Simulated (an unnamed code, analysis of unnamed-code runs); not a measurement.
# Si_Al in Al2O3 (R-3c), charge +1

One charge state (+1) of a substitutional impurity in Al2O3 (R-3c), run in a cell of 80 host atoms with 1 Al taken out and 1 Si put in.

Method: plane-wave PAW DFT, PBE; relaxation and single points of a defect supercell at fixed charge in a uniform background, in the unnamed code.

### Step 1. The starting structure

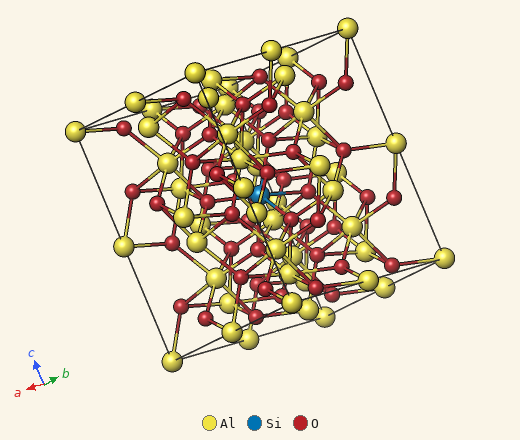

The starting structure, seen slightly off an axis (aluminium yellow, silicon blue, oxygen red). Bonds to atoms that aren't drawn are left out. Some periodic images of atoms are drawn too.

The cell holds 80 atoms: 31 Al, 1 Si and 48 O. Cell: a = 10.361 Å, b = 10.361 Å, c = 10.361 Å, α = 55.3°, β = 55.3°, γ = 55.3°. It derives from Al2O3 (space group R-3c). Nearest the centre at fractional (0.426, 0.426, 0.426): Si2 at 0.00 Å, O49 at 1.87 Å, O26 at 1.87 Å, O20 at 1.87 Å, O18 at 1.99 Å, O25 at 1.99 Å, O47 at 1.99 Å, Al1 at 2.68 Å. The cell carries charge +1.

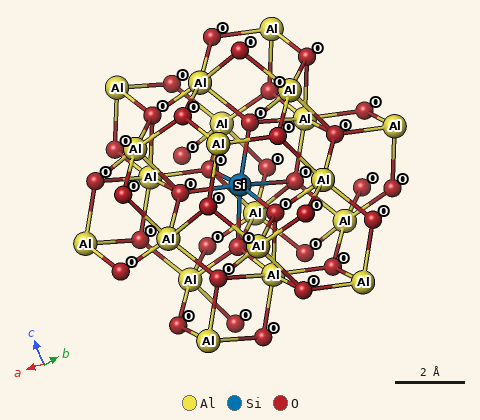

The atoms within 5 Å of the centre.

Coordinates:

```xyz
80
Lattice="4.8079 2.7758 8.7484 -4.8079 2.7758 8.7484 0.0000 -5.5517 8.7484" Properties=species:S:1:pos:R:3 pbc="T T T"
Al    0.0000    0.0000    8.5020
Si    0.0000    0.0000   11.1819
Al    0.0000    0.0000    1.9407
Al    0.0000    0.0000    4.6206
O     0.9320   -1.3879    5.4678
O     1.6680    0.1132    7.6549
O    -1.6680   -0.1132    5.4678
O     0.7360    1.5011    5.4678
O    -0.7360   -1.5011    7.6549
O    -0.9320    1.3879    7.6549
Al    0.0000   -2.7758   12.8762
Al    0.0000   -2.7758   15.5562
Al    0.0000   -2.7758    6.3149
Al    0.0000   -2.7758    8.9948
O     0.9320   -4.1637    9.8420
O     1.6680   -2.6626   12.0291
O    -1.6680   -2.8890    9.8420
O     0.7360   -1.2747    9.8420
O    -0.7360   -4.2769   12.0291
O    -0.9320   -1.3879   12.0291
Al   -2.4039    1.3879   12.8762
Al   -2.4039    1.3879   15.5562
Al   -2.4039    1.3879    6.3149
Al   -2.4039    1.3879    8.9948
O    -1.4719    0.0000    9.8420
O    -0.7360    1.5011   12.0291
O    -4.0719    1.2747    9.8420
O    -1.6680    2.8890    9.8420
O    -3.1399   -0.1132   12.0291
O    -3.3360    2.7758   12.0291
Al   -2.4039   -1.3879   17.2504
Al   -2.4039   -1.3879   19.9304
Al   -2.4039   -1.3879   10.6891
Al   -2.4039   -1.3879   13.3691
O    -1.4719   -2.7758   14.2162
O    -0.7360   -1.2747   16.4033
O    -4.0719   -1.5011   14.2162
O    -1.6680    0.1132   14.2162
O    -3.1399   -2.8890   16.4033
O    -3.3360    0.0000   16.4033
Al    2.4039    1.3879   12.8762
Al    2.4039    1.3879   15.5562
Al    2.4039    1.3879    6.3149
Al    2.4039    1.3879    8.9948
O     3.3360    0.0000    9.8420
O     4.0719    1.5011   12.0291
O     0.7360    1.2747    9.8420
O     3.1399    2.8890    9.8420
O     1.6680   -0.1132   12.0291
O     1.4719    2.7758   12.0291
Al    2.4039   -1.3879   17.2504
Al    2.4039   -1.3879   19.9304
Al    2.4039   -1.3879   10.6891
Al    2.4039   -1.3879   13.3691
O     3.3360   -2.7758   14.2162
O     4.0719   -1.2747   16.4033
O     0.7360   -1.5011   14.2162
O     3.1399    0.1132   14.2162
O     1.6680   -2.8890   16.4033
O     1.4719    0.0000   16.4033
Al    0.0000    2.7758   17.2504
Al    0.0000    2.7758   19.9304
Al    0.0000    2.7758   10.6891
Al    0.0000    2.7758   13.3691
O     0.9320    1.3879   14.2162
O     1.6680    2.8890   16.4033
O    -1.6680    2.6626   14.2162
O     0.7360    4.2769   14.2162
O    -0.7360    1.2747   16.4033
O    -0.9320    4.1637   16.4033
Al    0.0000    0.0000   21.6246
Al    0.0000    0.0000   24.3046
Al    0.0000    0.0000   15.0633
Al    0.0000    0.0000   17.7433
O     0.9320   -1.3879   18.5904
O     1.6680    0.1132   20.7775
O    -1.6680   -0.1132   18.5904
O     0.7360    1.5011   18.5904
O    -0.7360   -1.5011   20.7775
O    -0.9320    1.3879   20.7775
```

The host's dielectric constants go in as inputs: (3.29, 3.29, 3.26) for the electrons alone, (9.66, 9.66, 11.75) with the ions, from a response run on this crystal (DFPT, PBEsol) at that run's own cell.

The cell's shortest repeat is 9.6 Å.

### Step 2. Geometry, PBE

Each atom starts 0.05 Å or so off its site in a random direction: a symmetric start keeps its symmetry, and would miss off-centre moves and Jahn–Teller distortions. Forces are taken at the zone centre alone. The cell holds 1 electron fewer than the neutral one, with a uniform background that keeps it neutral on the whole.

Input file qp1.relax_smeared/input.yaml:

```yaml
crystal:
  lattice:
    - [2.40394176, 1.38791642, 4.3742071]
    - [-2.40394176, 1.38791642, 4.3742071]
    - [0.0, -2.77583285, 4.3742071]
  atoms:
    - { symbol: Al, position: [0.64788771, 0.64788771, 0.64788771] }
    - { symbol: Al, position: [0.85211229, 0.85211229, 0.85211229] }
    - { symbol: Al, position: [0.14788771, 0.14788771, 0.14788771] }
    - { symbol: Al, position: [0.35211229, 0.35211229, 0.35211229] }
    - { symbol: O, position: [0.44385086, 0.05614914, 0.75] }
    - { symbol: O, position: [0.94385086, 0.25, 0.55614914] }
    - { symbol: O, position: [0.05614914, 0.75, 0.44385086] }
    - { symbol: O, position: [0.75, 0.44385086, 0.05614914] }
    - { symbol: O, position: [0.25, 0.55614914, 0.94385086] }
    - { symbol: O, position: [0.55614914, 0.94385086, 0.25] }
  supercell: [2, 2, 2]
  defects: [{ substitution: { at: 1, symbol: Si } }]
total_charge: 1
basis:
  ecutwfc: 420
  xc_grid: 2
hamiltonian:
  xc: pbe
  pseudopotentials: { kind: paw, paw: { folder: soft_1 } }
kpoints:
  mp_grid: { grid: [1, 1, 1] }
scf:
  occupations: { method: fermi_dirac, width: 0.01 }
  max_iter: 100
output:
  forces: true
  charged_corrections: { epsilon: [3.29, 3.29, 3.26], static_epsilon: [9.66, 9.66, 11.75] }
relax:
  f_tol: 0.01
  max_steps: 80
  random_displacement: { amplitude: 0.05, seed: 5254 }
checkpoint:
  write: "../qp1.relax_smeared.run"
  compress: false
  write_wavefunctions: true
  write_every: 100000
```

Launch:

```console
> dft run input.yaml --threads 4 --pin off --max-ram 11304MiB --backend cpu --events-out ev --progress --plain --runs-dir out
```

Numbers of over 12 decimals in the logs are rounded to 6 here.

The log of the run:

```text
[... repeated set-up lines and file paths are left out, and long positions are rounded to six places ...]
Engine: dft, aarch64-unknown-linux-gnu
Pseudopotentials: kind: paw
Pseudopotential: Al, paw, valence charge 3, recommended cutoff 420 eV (normal), soft_1/Al.paw
Pseudopotential: Si, paw, valence charge 4, recommended cutoff 420 eV (normal), soft_1/Si.paw
Pseudopotential: O, paw, valence charge 6, recommended cutoff 420 eV (normal), soft_1/O.paw
Functional definition: PBE
  parameter kappa = 0.804
  parameter beta = 0.066725
  exchange = pbe_x(kappa = kappa, mu = beta*pi^2/3)
  correlation = pbe_c(beta = beta)
Crystal: 80 atoms, lattice volume = 700.532 Å³
Basis set: ecut = 420 eV, 13721 PW (Γ), exchange–correlation on 144×144×144 points (8 copies of the dense FFT grid, shifted against one another)
Bands: 272, of which v1, the nominal top of the filled ones, is band 192 counted from 1 (191 counted from 0)
Symmetry: 1 space group operations
k-points: 1
Non-local potential: Al, projectors of the file, l = 0: 2, l = 1: 2, l = 2: 1
Non-local potential: Si, projectors of the file, l = 0: 2, l = 1: 2, l = 2: 1
Non-local potential: O, projectors of the file, l = 0: 2, l = 1: 2, l = 2: 1
PAW form: soft (Blöchl's): semilocal exchange-correlation on the pseudo side does not see the compensation charge
PAW one-centre angular grid: Al, 110 points (default); XC on 64 Gauss nodes
PAW one-centre angular grid: Si, 110 points (default); XC on 64 Gauss nodes
PAW one-centre angular grid: O, 110 points (default); XC on 64 Gauss nodes
Initial density: superposition of atomic densities (chi_scale 0.1, normalization cell, long waves kept (reshape's long-wave potential 0.05 eV rms))
Initial wavefunctions: pseudopotential atomic-orbital guess
Functional: x = pbe(κ = 0.804, μ = 0.219515), c = pbe(β = 0.066725)
SCF iter   1: F=—  HF=-44692.943515 eV  |F-HF|=—  |Δ(HF+E_count)|=         —  Δρ=1.34e-1  dr2=1.21e2  ethr=3.10e-3  ⟨swp⟩=6.0  Hψ=1159  notcnv=0  defer=39
preconditioner: auto → Resta (q_TF=auto, 2.468 Å⁻¹)  ε∞=3.3  [insulator: Δε(μ)=6.353 eV  Ē_g=18.075 eV  σ=0.010 eV  W_gap=1.00  n_scr=174 (ndim 8)  ℏωp=27.5 eV  f_vac=0.000  D(μ)=0.00/eV (n_scr^D=0)  ε∞_Penn≈3.3]
SCF iter   2: F=—  HF=-44661.387920 eV  |F-HF|=—  |Δ(HF+E_count)|=    3.16e1  Δρ=4.39e-2  dr2=6.75e0  ethr=3.10e-3  ⟨swp⟩=3.0  Hψ=517  notcnv=0  defer=74
SCF iter   3: F=—  HF=-44660.513337 eV  |F-HF|=—  |Δ(HF+E_count)|=   8.75e-1  Δρ=2.26e-2  dr2=2.06e0  ethr=1.76e-3  ⟨swp⟩=2.0  Hψ=319  notcnv=0  defer=74
SCF iter   4: F=—  HF=-44660.459776 eV  |F-HF|=—  |Δ(HF+E_count)|=   5.36e-2  Δρ=1.85e-3  dr2=1.44e-2  ethr=5.36e-4  ⟨swp⟩=4.0  Hψ=400  notcnv=0  defer=74
SCF iter   5: F=—  HF=-44660.472723 eV  |F-HF|=—  |Δ(HF+E_count)|=   1.29e-2  Δρ=1.17e-3  dr2=6.72e-3  ethr=3.74e-6  ⟨swp⟩=2.0  Hψ=506  notcnv=0  defer=75
SCF iter   6: F=—  HF=-44660.472454 eV  |F-HF|=—  |Δ(HF+E_count)|=   2.68e-4  Δρ=2.55e-4  dr2=4.05e-4  ethr=1.75e-6  ⟨swp⟩=3.0  Hψ=389  notcnv=0  defer=75
SCF iter   7: F=—  HF=-44660.473350 eV  |F-HF|=—  |Δ(HF+E_count)|=   8.96e-4  Δρ=8.09e-5  dr2=4.22e-5  ethr=1.05e-7  ⟨swp⟩=2.0  Hψ=389  notcnv=0  defer=75
SCF iter   8: F=—  HF=-44660.473372 eV  |F-HF|=—  |Δ(HF+E_count)|=   2.19e-5  Δρ=5.83e-5  dr2=1.70e-5  ethr=1.10e-8  ⟨swp⟩=2.0  Hψ=389  notcnv=0  defer=75
SCF iter   9: F=-44660.473370 eV  HF=-44660.473370 eV  |F-HF|=9.03e-8  |Δ(HF+E_count)|=   2.53e-6  Δρ=7.09e-6  dr2=2.39e-7  ethr=6.51e-10  ⟨swp⟩=3.0  Hψ=858  notcnv=0
SCF 1 converged in 9 iterations: F = -44660.473370 eV  dr2 = 2.39e-7
  greatest PAW one-centre occupation: 0.861 electrons in one spin orbital (limit 2), on the O atom at site 17 (counted from 0), in its partial waves of l = 0
relax step   1: F+E_penalty+E_count = -44660.47336963 eV  Δ(F+E_penalty+E_count) = +0.000e0 eV  max|allowed force component| = 3.174e0 eV/Å  Δτ_max = 0.0000 Å  (9 SCF iters, dr2 threshold 2.50e-6 eV, accepted)
[... the SCF cycles and remarks between the steps are left out from here to the last step ...]
relax step   2: F+E_penalty+E_count = -44662.39827484 eV  Δ(F+E_penalty+E_count) = -1.925e0 eV  max|allowed force component| = 1.878e0 eV/Å  Δτ_max = 0.0666 Å  (5 SCF iters, dr2 threshold 1.00e-4 eV, accepted)
relax step   3: F+E_penalty+E_count = -44663.59215185 eV  Δ(F+E_penalty+E_count) = -1.194e0 eV  max|allowed force component| = 3.184e-1 eV/Å  Δτ_max = 0.0935 Å  (6 SCF iters, dr2 threshold 1.00e-4 eV, accepted)
relax step   4: F+E_penalty+E_count = -44663.60592213 eV  Δ(F+E_penalty+E_count) = -1.377e-2 eV  max|allowed force component| = 7.077e-2 eV/Å  Δτ_max = 0.0226 Å  (5 SCF iters, dr2 threshold 6.34e-6 eV, accepted)
relax step   5: F+E_penalty+E_count = -44663.60684426 eV  Δ(F+E_penalty+E_count) = -9.221e-4 eV  max|allowed force component| = 3.858e-3 eV/Å  Δτ_max = 0.0057 Å  (5 SCF iters, dr2 threshold 3.13e-7 eV, accepted)
iter 1 solved again at ethr=1.56e-11 eV; its pass at ethr=3.10e-3 eV (dr2=5.98e-8 eV) is discarded
SCF iter   1: F=—  HF=-44663.606856 eV  |F-HF|=—  |Δ(HF+E_count)|=         —  Δρ=3.25e-6  dr2=6.05e-8  ethr=1.56e-11  ⟨swp⟩=1.0  Hψ=755  notcnv=0  defer=76
SCF iter   2: F=-44663.606844 eV  HF=-44663.606844 eV  |F-HF|=7.93e-10  |Δ(HF+E_count)|=   1.19e-5  Δρ=1.20e-6  dr2=1.16e-8  ethr=1.56e-11  ⟨swp⟩=4.0  Hψ=666  notcnv=0
SCF 6 converged in 2 iterations: F = -44663.606844 eV  dr2 = 1.16e-8
relax step   6: F+E_penalty+E_count = -44663.60684428 eV  Δ(F+E_penalty+E_count) = -2.288e-8 eV  max|allowed force component| = 3.863e-3 eV/Å  Δτ_max = 0.0000 Å  (2 SCF iters, accepted)
NSCF: frozen V_eff on 1 k-points
the band table was solved once a step of the walk had ended and its energy, with any forces and stress, was formed, with the checks that follow a solve (1322 applications of the Hamiltonian). They found nothing against the state; [...]
SCF converged after 2 iterations
Free energy (F): -44663.606844 eV
Harris-Foulkes:  -44663.606844 eV  (|F-HF|=7.93e-10)
Internal energy: -44663.606844 eV  (E = F + TS)
E sigma→0 (E₀):  -44663.606844 eV
Fermi energy:    10.233749 eV
--- Per-component energies (eV) ---
  E_band       = 412.580202
  E_kinetic    = 9092.129322
  E_local      = -15958.608740  (includes V_loc(G=0)·N_el)
  E_nonlocal   = 2807.327627
  E_hartree    = 6064.583467
  E_xc         = -4733.572683
  E_vxc        = -5437.633206  (∫ρ·V_xc dr)
  E_paw        = -22896.726620  (= ΣΔE_a)
  E_vpaw       = -2219.841465  (= ΣTr[D̂ρ^β])
  E_aug_tail   = 0.037936  (compensation charges beyond the density's cutoff)
  E_ewald      = -19038.777152
  E_smearing   = -0.000000  (= −TS)
  E_closure    = -0.000000  (closes the sum)
  E_deformation_potential = 18.142776  (in the stress; not in F)
  Σ components = -44663.606844   (vs F -44663.606844, Δ=0.00e0)
--- Forces (eV/Å), atoms counted from 1 ---
  atom   1  Al    -0.00013230     0.00011225     0.00124538
  atom   2  Si     0.00029394    -0.00038926     0.00081730
  [... 15 atoms left out ...]
  atom  18  O     -0.00098375     0.00142231    -0.00232618
  [... 1 atom left out ...]
  atom  20  O      0.00027090     0.00035315     0.00275690
  [... 4 atoms left out ...]
  atom  25  O      0.00154267     0.00056372    -0.00280843
  atom  26  O     -0.00000003    -0.00009478     0.00302445
  [... 6 atoms left out ...]
  atom  33  Al     0.00111481     0.00078236    -0.00043793
  [... 13 atoms left out ...]
  atom  47  O     -0.00100196    -0.00155419    -0.00299816
  [... 1 atom left out ...]
  atom  49  O      0.00001077    -0.00011899     0.00273784
  [... 13 atoms left out ...]
  atom  63  Al     0.00068936    -0.00154718    -0.00068245
  [... 17 atoms left out ...]
  max |Σ_I F_I| component: 2.37e-6 eV/Å
--- Charged-cell corrections in eV (Makov–Payne, q = +1.000 e, ε = [9.660, 9.660, 11.750]) ---
  F (periodic)     = -44663.606844  (uncorrected; the corrections below are reported, never added to it)
  E_corr1          = +0.227064  (monopole, q²α_M/2ε̄L, of the cell on which ε is isotropic)
  F Makov-Payne    = -44663.379780  (F + E_corr1; no measured alignment; for a localised charge, not one spread in a band: unchecked)
  no potential alignment in this run, which stands beside a crystal: run the host's input off dft write-host-input, and read the two finished runs by dft place-levels (neither reads a slab, a wire or a sheet, whose cell leaves a vacuum)
--- Band table (eV) ---
  k-point 0: bands = ["-11.8337", "-11.1549", "-10.7131", "-10.6254", [... 264 left out ...] "20.1437", "20.1922", "20.1923", "20.2231"]
--- Relaxed structure (6 steps of the walk, 6 accepted, 0 SCFs on fresh bases) ---
  F+E_penalty+E_count = -44663.60684428 eV   max|allowed force component| = 3.863e-3 eV/Å
  atoms:
    - { symbol: Al, position: [0.321778, 0.321077, 0.322009] }
    - { symbol: Si, position: [0.423947, 0.423252, 0.424173] }
    [... 15 atoms left out ...]
    - { symbol: O, position: [0.376195, 0.227488, 0.525253] }
    [... 1 atom left out ...]
    - { symbol: O, position: [0.288216, 0.465425, 0.614208] }
    [... 4 atoms left out ...]
    - { symbol: O, position: [0.228189, 0.524322, 0.376428] }
    - { symbol: O, position: [0.466121, 0.613279, 0.288445] }
    [... 6 atoms left out ...]
    - { symbol: Al, position: [0.071834, 0.574551, 0.575093] }
    [... 13 atoms left out ...]
    - { symbol: O, position: [0.525027, 0.375496, 0.228420] }
    [... 1 atom left out ...]
    - { symbol: O, position: [0.613975, 0.287522, 0.466352] }
    [... 13 atoms left out ...]
    - { symbol: Al, position: [0.575249, 0.574170, 0.072063] }
    [... 17 atoms left out ...]
```

Wall time 21 s (4 threads of Arm Neoverse V2, shared host); peak memory 0.95 GiB; 78 s of CPU time.

Step by step:

| step | energy less that of the first step (eV) | largest force component (eV/Å) |
| --- | --- | --- |
| 1 | 0.0000 | 3.1738 |
| 2 | -1.9249 | 1.8781 |
| 3 | -3.1188 | 0.3184 |
| 4 | -3.1326 | 0.0708 |
| 5 | -3.1335 | 0.0039 |
| 6 | -3.1335 | 0.0039 |

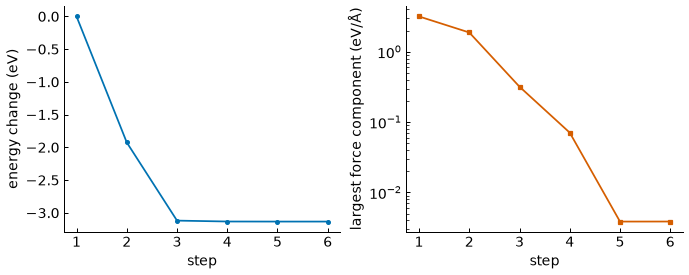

Energy and largest force along the relaxation.

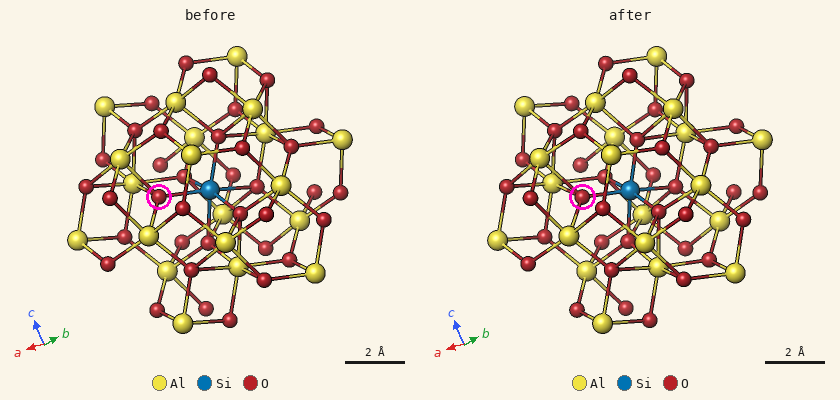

Before and after: the atoms that start within 5 Å of the centre. O49, which moves most, is ringed if it is among them.

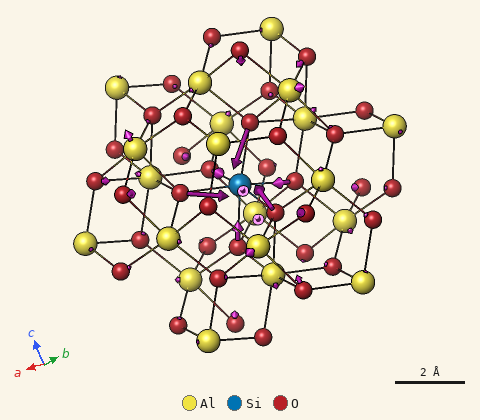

Displacements in the relaxation from the typed sites near the centre, exaggerated, the mean shift taken out; the longest in the cell stands for 0.12 Å.

The atoms that moved most (Å, from the sites as typed, ahead of the random displacement, the mean shift of all atoms taken out):

| atom | dx | dy | dz | length |
| --- | --- | --- | --- | --- |
| O49 | -0.102 | 0.030 | -0.058 | 0.121 |
| O26 | 0.025 | -0.103 | -0.058 | 0.121 |
| O20 | 0.077 | 0.073 | -0.058 | 0.121 |
| O47 | -0.020 | -0.040 | 0.039 | 0.059 |
| O25 | 0.045 | 0.002 | 0.039 | 0.059 |
| O18 | -0.024 | 0.038 | 0.039 | 0.059 |
| Al1 | 0.000 | 0.000 | -0.057 | 0.057 |
| Si2 | 0.000 | 0.000 | -0.055 | 0.055 |

The largest force component ends at 0.0039 eV/Å, within the tolerance of 0.01 eV/Å. The energy fell by 3.13 eV, counted from the randomly displaced start.

Neighbours of Si2 at the end:

| atom | distance (Å) |
| --- | --- |
| O26 | 1.781 |
| O49 | 1.781 |
| O20 | 1.781 |
| O47 | 1.895 |
| O25 | 1.895 |
| O18 | 1.895 |
| Al1 | 2.681 |
| Al63 | 2.828 |
| Al53 | 2.828 |
| Al33 | 2.828 |

(Continued in part 2 of 2.)

[Logs are printed without paths, hosts, clocks, repeated set-up lines and the standing remarks that a program may print on its own settings, such as how far it seeks lower states.]

[Hosts, paths, dates, database ids (printed as entryN), source tags and the programs' standing remarks are cut or masked in the printed files.]

[A defect's name tells the site on which it was built; relaxed atoms can leave that site.]

[For some hosts the program warned that the k-mesh of the response run may be too coarse for force constants and the static dielectric constant; such warnings are not shown here.]
